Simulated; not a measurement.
The C_V, S against temperature computed for Rhodium, space group Fm-3m.

Level of theory: DFT PBEsol, scalar-relativistic, plane waves, PAW. Settings: cutoff 420 eV, 20×20×20 k-mesh, Methfessel-Paxton occupations, smearing width 0.2 eV, 4×4×4 q-mesh. The q-mesh is coarse, and the expansion can converge slowly with it.

The database entry behind the starting cell differs from later determinations by our own check (an axis about 0.2 % short against later determinations), so it need not match the best structure at ambient conditions.

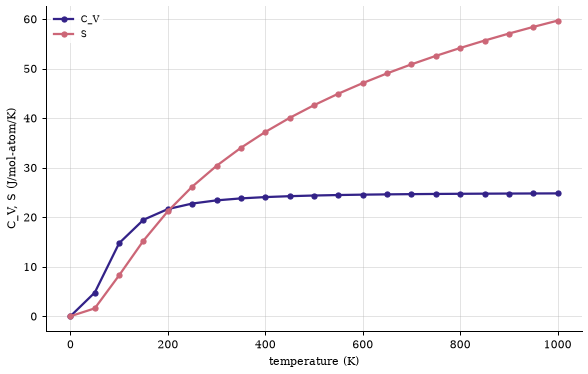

C_V, S against temperature.

Describe the result.

The C_V, S is 23.4 J/mol-atom/K at 300 K (C_V); 30.4 J/mol-atom/K at 300 K (S). At high temperature every mode holds k_B, so the heat capacity tends to 3R = 24.94 J/(mol K) a mole of atoms; it reaches 24.80 at 1000 K.

Table of C_V, S by temperature; values in J/mol-atom/K:

```csv
temperature (K),C_V,S
0,0,0
50,4.78,1.59
100,14.7,8.26
150,19.5,15.3
200,21.6,21.2
250,22.7,26.2
300,23.4,30.4
350,23.8,34.0
400,24.1,37.2
450,24.2,40.0
500,24.4,42.6
550,24.5,44.9
600,24.5,47.1
650,24.6,49.0
700,24.6,50.9
750,24.7,52.6
800,24.7,54.1
850,24.7,55.6
900,24.8,57.1
950,24.8,58.4
1000,24.8,59.7
```

Wall times in the study that this comes from, which may hold more runs than are used here (PBEsol, Rh, 1 atom, cutoff 420 eV), all on 4 threads of Arm Neoverse V1, shared host:

| run | k-mesh | q-mesh | runs | wall time |
| --- | --- | --- | --- | --- |
| SCF | 8×8×8 | – | 1 | 0.34 s |
| cell relaxation | 18×18×18 | – | 1 | 3.4 s |
| cell relaxation | 20×20×20 | – | 1 | 3.2 s |
| DFPT phonons | 20×20×20 | 4×4×4 | 6 | 2.4 to 2.6 min each |
| SCF | 20×20×20 | – | 5 | 0.87 to 1.1 s each |

[Logs are printed without paths, hosts, clocks, repeated set-up lines and the standing remarks that a program may print on its own settings, such as how far it seeks lower states.]

[Hosts, paths, dates, database ids (printed as entryN), source tags and the programs' standing remarks are cut or masked in the printed files.]

[A step with changed settings may run another functional than the one named; its input shows which.]
